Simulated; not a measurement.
# Molecular dynamics, with input and output: C$_{2}$H$_{9}$NSi$_{2}$ (part 1 of 3)

C$_{2}$H$_{9}$NSi$_{2}$, SMILES N[Si]1([SiH3])CC1, computed with RKS r2SCAN-d3bjatm/def2-SVP.

The geometry comes from this level: PBE0-D4/def2-TZVP.

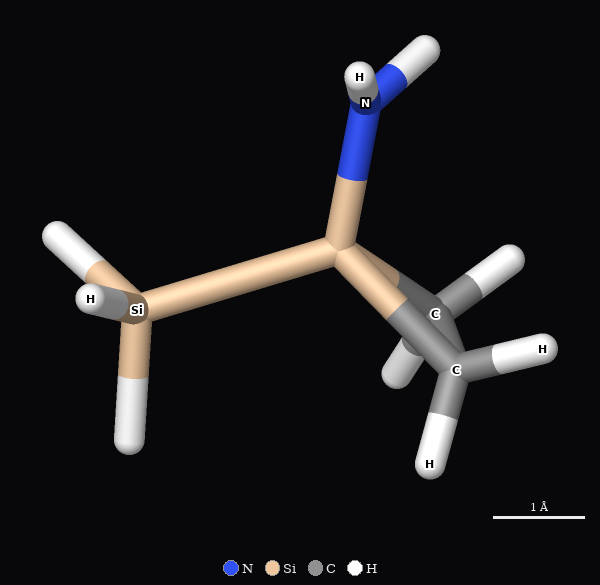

**Figure 1.** The structure as given in the input (stick view, seen at a tilt). Bond lengths as drawn: C–C 1.55 Å, C–H 1.08 to 1.09 Å, C–Si 1.85 Å, H–N 1.01 Å, H–Si 1.49 Å, N–Si 1.71 Å and Si–Si 2.32 Å.

### The input
```yaml
crystal:
  periodic: [false, false, false]
  atoms:
    - {symbol: N, position_ang: [-1.196588, 1.630771, 0.373100]}
    - {symbol: Si, position_ang: [-0.180349, 0.285102, 0.066281]}
    - {symbol: Si, position_ang: [1.371076, -0.178664, 1.724318]}
    - {symbol: C, position_ang: [-0.880211, -1.109794, -0.918317]}
    - {symbol: C, position_ang: [0.211480, -0.294163, -1.651715]}
    - {symbol: H, position_ang: [-0.842620, 2.572734, 0.368311]}
    - {symbol: H, position_ang: [-2.175371, 1.596987, 0.142982]}
    - {symbol: H, position_ang: [2.273266, 0.983709, 1.956685]}
    - {symbol: H, position_ang: [2.200103, -1.334646, 1.285552]}
    - {symbol: H, position_ang: [0.717855, -0.516429, 3.017913]}
    - {symbol: H, position_ang: [-1.887069, -1.015344, -1.315588]}
    - {symbol: H, position_ang: [-0.634213, -2.136487, -0.668219]}
    - {symbol: H, position_ang: [-0.132041, 0.300611, -2.492978]}
    - {symbol: H, position_ang: [1.141885, -0.813586, -1.859326]}
basis:
  gaussian: {orbitals: def2-SVP}
hamiltonian: {xc: {name: r2SCAN}, dispersion: d3bjatm}
md: {timestep: 1 fs, n_steps: 30, ensemble: nvt_langevin, temperature: 700, initial_velocities: maxwell_boltzmann, friction: 0.01, seed: 275}
```

Machine: 4 threads of Arm Neoverse V1, 23 GiB of memory available, shared host.

Launched with:
```bash
dft run in.yaml --threads 4 --pin off --events-out ev --progress --plain --max-ram 10444MiB
```

### The program's output
```
Functional definition: r2SCAN
  name "r2SCAN"
  cite "Furness, Kaplan, Ning, Perdew & Sun, J. Phys. Chem. Lett. 11, 8208 (2020) doi:10.1021/acs.jpclett.0c02405"
  cite "Furness, Kaplan, Ning, Perdew & Sun, J. Phys. Chem. Lett. 11, 9248 (2020) doi:10.1021/acs.jpclett.0c03077"
  parent r2scan
  parameter k0 = 0.174
  parameter k1 = 0.065
  parameter a1 = 4.9479
  exchange = r2scan_x(k0 = k0, k1 = k1, a1 = a1)
  correlation = r2scan_c
1402 factors; their error is unknown
mean field evaluation 1: about -19440.4118 eV, gradient 7.7e1 eV
mean field evaluation 2: about -19410.6067 eV, gradient 1.2e2 eV
mean field evaluation 4: about -19454.1196 eV, gradient 8.2e0 eV
mean field evaluation 8: about -19454.2129 eV, gradient 3.0e-1 eV
mean field evaluation 16: about -19454.2131 eV, gradient 3.0e-5 eV
mean field -19454.21308482 eV, -714.9291443280 hartree, gradient 3.0e-5 eV, S^2 0.000000; 0 other end points of the search recorded, 0 dependent functions left out
the calculation of the forces begins
reference -19454.21309680 eV, -714.9291447680 hartree; 28, 28 occupied and 95, 95 virtual orbitals, 1402 factors
md step     0: t =     0.00 fs  T =   650.0 K  F+E_penalty+E_count = -19454.30957178 eV  E_kin = 1.176266 eV  (28 SCF iters)
these checks for a lower state are left out or cut short: starts, cluster_reference, orbital_swaps, neighbouring_geometries, increment
1402 factors; their error is unknown
mean field -19454.08886694 eV, -714.9245794049 hartree, gradient 2.1e-5 eV, S^2 0.000000; 0 other end points of the search recorded, 0 dependent functions left out
the calculation of the forces begins
reference -19454.08887889 eV, -714.9245798440 hartree; 28, 28 occupied and 95, 95 virtual orbitals, 1402 factors
md step     1: t =     1.00 fs  T =   610.2 K  F+E_penalty+E_count = -19454.18530764 eV  E_kin = 1.104287 eV  (31 SCF iters, 3 dispersion substeps)
[... from here on the SCF iterations and repeated set-up lines of each step are left out, up to the last step ...]
md step     2: t =     2.00 fs  T =   571.4 K  F+E_penalty+E_count = -19453.96592858 eV  E_kin = 1.033979 eV  (31 SCF iters, 3 dispersion substeps)
md step     3: t =     3.00 fs  T =   549.1 K  F+E_penalty+E_count = -19453.87958909 eV  E_kin = 0.993618 eV  (31 SCF iters, 3 dispersion substeps)
md step     4: t =     4.00 fs  T =   565.6 K  F+E_penalty+E_count = -19453.92664065 eV  E_kin = 1.023586 eV  (31 SCF iters, 3 dispersion substeps)
md step     5: t =     5.00 fs  T =   565.4 K  F+E_penalty+E_count = -19453.96668177 eV  E_kin = 1.023098 eV  (31 SCF iters, 3 dispersion substeps)
md step     6: t =     6.00 fs  T =   522.5 K  F+E_penalty+E_count = -19453.90650244 eV  E_kin = 0.945623 eV  (31 SCF iters, 3 dispersion substeps)
md step     7: t =     7.00 fs  T =   444.6 K  F+E_penalty+E_count = -19453.76058457 eV  E_kin = 0.804557 eV  (31 SCF iters, 3 dispersion substeps)
md step     8: t =     8.00 fs  T =   337.8 K  F+E_penalty+E_count = -19453.62595777 eV  E_kin = 0.611378 eV  (31 SCF iters, 3 dispersion substeps)
md step     9: t =     9.00 fs  T =   335.0 K  F+E_penalty+E_count = -19453.61785696 eV  E_kin = 0.606211 eV  (31 SCF iters, 3 dispersion substeps)
md step    10: t =    10.00 fs  T =   376.3 K  F+E_penalty+E_count = -19453.69057238 eV  E_kin = 0.681002 eV  (31 SCF iters, 3 dispersion substeps)
md step    11: t =    11.00 fs  T =   368.9 K  F+E_penalty+E_count = -19453.63513437 eV  E_kin = 0.667502 eV  (31 SCF iters, 3 dispersion substeps)
md step    12: t =    12.00 fs  T =   282.8 K  F+E_penalty+E_count = -19453.42734064 eV  E_kin = 0.511694 eV  (31 SCF iters, 3 dispersion substeps)
md step    13: t =    13.00 fs  T =   282.9 K  F+E_penalty+E_count = -19453.35647303 eV  E_kin = 0.511882 eV  (32 SCF iters, 3 dispersion substeps)
md step    14: t =    14.00 fs  T =   368.4 K  F+E_penalty+E_count = -19453.50079491 eV  E_kin = 0.666762 eV  (31 SCF iters, 3 dispersion substeps)
md step    15: t =    15.00 fs  T =   405.8 K  F+E_penalty+E_count = -19453.61761138 eV  E_kin = 0.734386 eV  (32 SCF iters, 3 dispersion substeps)
md step    16: t =    16.00 fs  T =   405.5 K  F+E_penalty+E_count = -19453.59201177 eV  E_kin = 0.733878 eV  (30 SCF iters, 3 dispersion substeps)
md step    17: t =    17.00 fs  T =   353.8 K  F+E_penalty+E_count = -19453.44268755 eV  E_kin = 0.640202 eV  (32 SCF iters, 3 dispersion substeps)
md step    18: t =    18.00 fs  T =   268.5 K  F+E_penalty+E_count = -19453.26420882 eV  E_kin = 0.485959 eV  (31 SCF iters, 3 dispersion substeps)
md step    19: t =    19.00 fs  T =   307.6 K  F+E_penalty+E_count = -19453.26400328 eV  E_kin = 0.556589 eV  (31 SCF iters, 3 dispersion substeps)
md step    20: t =    20.00 fs  T =   401.5 K  F+E_penalty+E_count = -19453.45250726 eV  E_kin = 0.726624 eV  (31 SCF iters, 3 dispersion substeps)
md step    21: t =    21.00 fs  T =   490.4 K  F+E_penalty+E_count = -19453.57214870 eV  E_kin = 0.887439 eV  (31 SCF iters, 3 dispersion substeps)
md step    22: t =    22.00 fs  T =   438.9 K  F+E_penalty+E_count = -19453.47901053 eV  E_kin = 0.794273 eV  (31 SCF iters, 3 dispersion substeps)
md step    23: t =    23.00 fs  T =   359.8 K  F+E_penalty+E_count = -19453.35378591 eV  E_kin = 0.651102 eV  (32 SCF iters, 3 dispersion substeps)
md step    24: t =    24.00 fs  T =   392.8 K  F+E_penalty+E_count = -19453.38695203 eV  E_kin = 0.710892 eV  (31 SCF iters, 3 dispersion substeps)
md step    25: t =    25.00 fs  T =   453.7 K  F+E_penalty+E_count = -19453.47765421 eV  E_kin = 0.820984 eV  (31 SCF iters, 3 dispersion substeps)
md step    26: t =    26.00 fs  T =   481.7 K  F+E_penalty+E_count = -19453.53853210 eV  E_kin = 0.871688 eV  (31 SCF iters, 3 dispersion substeps)
md step    27: t =    27.00 fs  T =   489.9 K  F+E_penalty+E_count = -19453.54327214 eV  E_kin = 0.886547 eV  (31 SCF iters, 3 dispersion substeps)
md step    28: t =    28.00 fs  T =   479.7 K  F+E_penalty+E_count = -19453.48196685 eV  E_kin = 0.868136 eV  (31 SCF iters, 3 dispersion substeps)
md step    29: t =    29.00 fs  T =   476.9 K  F+E_penalty+E_count = -19453.43053825 eV  E_kin = 0.863031 eV  (31 SCF iters, 3 dispersion substeps)
these checks for a lower state are left out or cut short: starts, cluster_reference, orbital_swaps, neighbouring_geometries, increment
1402 factors; their error is unknown
mean field -19453.44518684 eV, -714.9009245977 hartree, gradient 2.3e-5 eV, S^2 0.000000; 0 other end points of the search recorded, 0 dependent functions left out
the calculation of the forces begins
reference -19453.44519865 eV, -714.9009250317 hartree; 28, 28 occupied and 95, 95 virtual orbitals, 1402 factors
1402 factors; their error is unknown
mean field evaluation 256: about -19453.5070 eV, gradient 3.7e0 eV
mean field -19453.44518684 eV, -714.9009245977 hartree, gradient 2.8e-5 eV, S^2 0.000000; 1 other end points of the search recorded, 0 dependent functions left out
the calculation of the forces begins
reference -19453.44519865 eV, -714.9009250317 hartree; 28, 28 occupied and 95, 95 virtual orbitals, 1402 factors
md step    30: t =    30.00 fs  T =   538.8 K  F+E_penalty+E_count = -19453.54171278 eV  E_kin = 0.975020 eV  (29 SCF iters, 3 dispersion substeps)
```

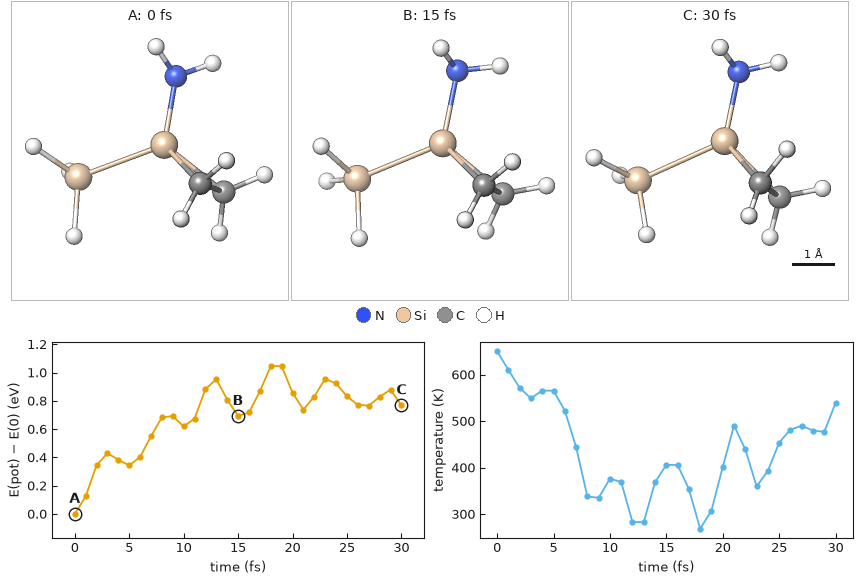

**Figure 2.** Frames of the molecular dynamics (ball-and-stick, seen at a tilt) above the curves, on which the letters mark them. The trajectory kept here has 31 frames over 30 fs. The temperature starts at 650 K, ranges from 269 to 650 K and averages 422 K over the second half. The potential energy ends 0.768 eV above its first value. After an unweighted best fit of the last frame on the first, the root-mean-square displacement is 0.27 Å, and H7 has moved furthest (0.52 Å).

```
Total energy: -19453.54172460 eV, -714.9044722947 hartree
Atom 0 at    -1.275241     1.683711     0.361406 Å, force     0.141217     0.659943    -0.195335 eV/Å
Atom 1 at    -0.209615     0.345590     0.124773 Å, force     1.395015    -1.840699     0.232309 eV/Å
Atom 2 at     1.366870    -0.326671     1.803776 Å, force     0.514251     1.541409    -1.840405 eV/Å
Atom 3 at    -0.648805    -1.165940    -0.952922 Å, force    -1.396449     1.909038    -0.192282 eV/Å
Atom 4 at     0.323241    -0.193083    -1.631961 Å, force    -4.351180     2.920442     1.002151 eV/Å
Atom 5 at    -0.812036     2.588757     0.246716 Å, force     0.276404    -0.054947     0.425817 eV/Å
Atom 6 at    -1.985553     1.749117    -0.348776 Å, force    -0.838876    -0.323346    -0.322948 eV/Å
Atom 7 at     2.444572     0.772032     1.880823 Å, force    -0.584322    -0.308379     0.368120 eV/Å
Atom 8 at     2.141121    -1.264368     0.909933 Å, force    -0.299480    -0.472421     0.543626 eV/Å
Atom 9 at     0.871324    -0.683284     3.139328 Å, force    -0.006640    -0.390120     0.300600 eV/Å
Atom 10 at    -1.652796    -1.309251    -1.379582 Å, force    -0.036830     0.198994    -0.075847 eV/Å
Atom 11 at    -0.253010    -2.119687    -0.726625 Å, force     0.800080    -1.230431     0.617710 eV/Å
Atom 12 at    -0.208713     0.608814    -2.291066 Å, force     0.967201    -1.524670     0.574406 eV/Å
Atom 13 at     1.152609    -0.629745    -2.006001 Å, force     3.419608    -1.084814    -1.437922 eV/Å
Dipole moment:    -0.173423     0.213833    -0.165974 e Å
```

### Trajectory as extended XYZ (Å, eV, eV/Å), 31 frames, from step=0 to step=30
```
14
Properties=species:S:1:pos:R:3:forces:R:3 step=0 time_fs=0.0 energy=-19454.30957 temperature=650.0
N    -1.1966    1.6308    0.3731   -0.0129  -0.0472   0.1553
Si   -0.1803    0.2851    0.0663    0.2355   0.0363   0.3317
Si    1.3711   -0.1787    1.7243   -0.0868   0.0095  -0.0978
C    -0.8802   -1.1098   -0.9183    0.1601   0.1116  -0.0907
C     0.2115   -0.2942   -1.6517   -0.1085  -0.1277   0.0786
H    -0.8426    2.5727    0.3683    0.1208   0.3665  -0.0109
H    -2.1754    1.5970    0.1430   -0.3747   0.0081  -0.0741
H     2.2733    0.9837    1.9567    0.0908   0.1042   0.0307
H     2.2001   -1.3346    1.2856    0.0933  -0.1137  -0.0285
H     0.7179   -0.5164    3.0179   -0.0523  -0.0325   0.1358
H    -1.8871   -1.0153   -1.3156   -0.3764   0.0293  -0.1246
H    -0.6342   -2.1365   -0.6682    0.0756  -0.3864   0.0938
H    -0.1320    0.3006   -2.4930   -0.1124   0.2265  -0.3067
H     1.1419   -0.8136   -1.8593    0.3479  -0.1848  -0.0925
14
Properties=species:S:1:pos:R:3:forces:R:3 step=1 time_fs=1.0 energy=-19454.18531 temperature=610.2
N    -1.2065    1.6360    0.3757    0.6701  -0.1351   0.2941
Si   -0.1789    0.2879    0.0712   -0.0075  -0.0138   0.0787
Si    1.3714   -0.1818    1.7294   -0.7945  -0.6687  -0.0041
C    -0.8742   -1.1091   -0.9322    0.8255  -0.4830   0.4999
C     0.2100   -0.2883   -1.6650    1.7716  -1.9412   1.5502
H    -0.8438    2.5752    0.3535    0.1030   0.3550  -0.0133
H    -2.1642    1.6035    0.1071   -0.9048  -0.0116  -0.2324
H     2.2325    0.9568    1.9358    0.6905   0.8146   0.1747
H     2.1791   -1.3431    1.2919    0.2093  -0.1956  -0.1139
H     0.7520   -0.5376    3.0482   -0.0351   0.0537  -0.0635
H    -1.8661   -1.0408   -1.3314   -0.9147   0.0877  -0.3174
H    -0.6228   -2.1446   -0.6339   -0.0293   0.2903  -0.1866
H    -0.1354    0.2861   -2.4631   -0.5999   1.1906  -1.7325
H     1.1837   -0.8382   -1.8617   -0.9842   0.6569   0.0662
14
Properties=species:S:1:pos:R:3:forces:R:3 step=2 time_fs=2.0 energy=-19453.96593 temperature=571.4
N    -1.2150    1.6413    0.3780    0.7718   0.1627   0.2593
Si   -0.1771    0.2907    0.0764   -0.2402  -0.0542  -0.1562
Si    1.3716   -0.1857    1.7355   -1.3611  -1.3281   0.0577
C    -0.8663   -1.1084   -0.9457    1.1202  -0.9652   0.9866
C     0.2101   -0.2835   -1.6763    2.9214  -3.0437   2.5353
H    -0.8426    2.5866    0.3380   -0.0497  -0.0401  -0.0013
H    -2.1642    1.6138    0.0677   -0.7267  -0.0216  -0.2178
H     2.1965    0.9401    1.9147    1.2220   1.4575   0.2822
H     2.1597   -1.3557    1.2991    0.2889  -0.2168  -0.1833
H     0.7927   -0.5589    3.0779   -0.0533   0.1351  -0.2128
H    -1.8521   -1.0646   -1.3493   -1.1147   0.0976  -0.3821
H    -0.6093   -2.1512   -0.6014   -0.1260   0.8540  -0.4768
H    -0.1474    0.2797   -2.4487   -0.8867   1.7753  -2.5787
H     1.2166   -0.8574   -1.8642   -1.7660   1.1874   0.0880
14
Properties=species:S:1:pos:R:3:forces:R:3 step=3 time_fs=3.0 energy=-19453.87959 temperature=549.1
N    -1.2225    1.6467    0.3813    0.4734   0.6675   0.0291
Si   -0.1754    0.2934    0.0821   -0.4623  -0.0791  -0.3879
Si    1.3716   -0.1904    1.7422   -1.5737  -1.7310   0.1060
C    -0.8569   -1.1085   -0.9579    0.8091  -1.2064   1.1872
C     0.2120   -0.2804   -1.6858    2.9944  -2.8958   2.2666
H    -0.8419    2.6042    0.3206   -0.2519  -0.6241   0.0409
H    -2.1714    1.6273    0.0271   -0.1048  -0.0480  -0.0267
H     2.1712    0.9386    1.8936    1.4900   1.7640   0.3135
H     2.1432   -1.3738    1.3058    0.3110  -0.1455  -0.2240
H     0.8402   -0.5795    3.1057   -0.1041   0.2077  -0.3013
H    -1.8498   -1.0867   -1.3718   -0.7647   0.0746  -0.2140
H    -0.5938   -2.1521   -0.5737   -0.1884   1.1749  -0.7116
H    -0.1693    0.2880   -2.4598   -0.6090   1.4320  -2.1082
H     1.2309   -0.8663   -1.8679   -2.0190   1.4091   0.0306
```

The run behind this (14 atoms in its input) needed 87 s (wall time) on 4 threads of Arm Neoverse V1. The machine was shared with other jobs. The program was a development build.
